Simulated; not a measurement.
# Atomic motion in the optical modes of K₂Te

K₂Te, cubic, space group Fm3̄m (No. 225), with a = 7.927 Å. Drawn are two of the zone-centre modes. The arrows give direction and relative size of each atom's displacement. Modes computed with LDA by linear response (a plane-wave cutoff of 420 eV and 6 × 6 × 6 k-points), at the computed lattice constants.

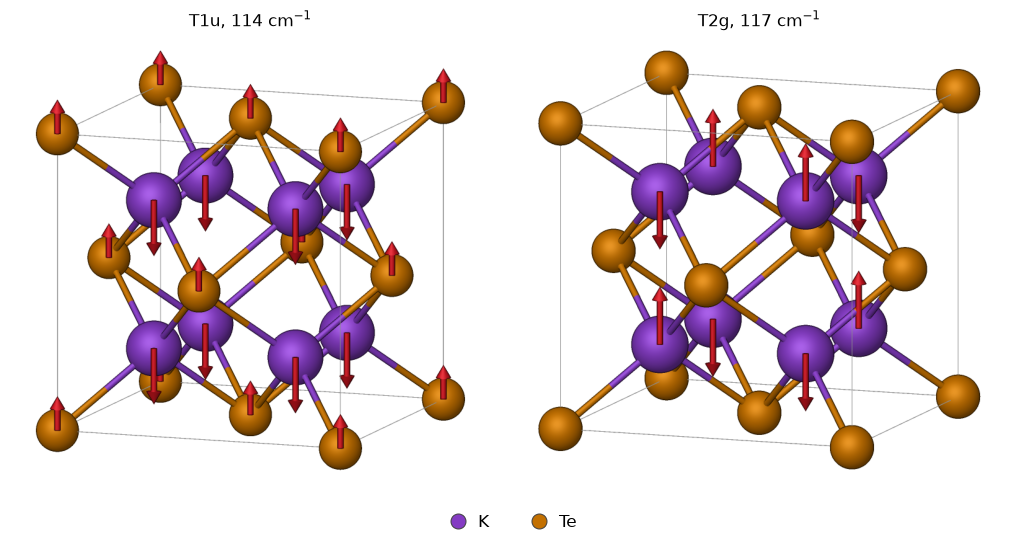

- The T1u mode at 114 cm⁻¹ is threefold, so the motion can also point elsewhere; in it K has 62 % of the kinetic energy.
- The T2g mode at 117 cm⁻¹ is threefold, so the motion can also point elsewhere; in it the Te atom stays at rest and the K atoms move. It absorbs no infrared light.
- For polar vibrations these are the transverse frequencies; the longitudinal partner, which the crystal's own electric field lifts, lies higher.

Measured cost: 29 s on 2 threads of Intel Xeon 6975P-C (Granite Rapids), shared host (DFPT phonons, LDA, K2Te, 3 atoms, k-mesh 6×6×6, cutoff 420 eV).
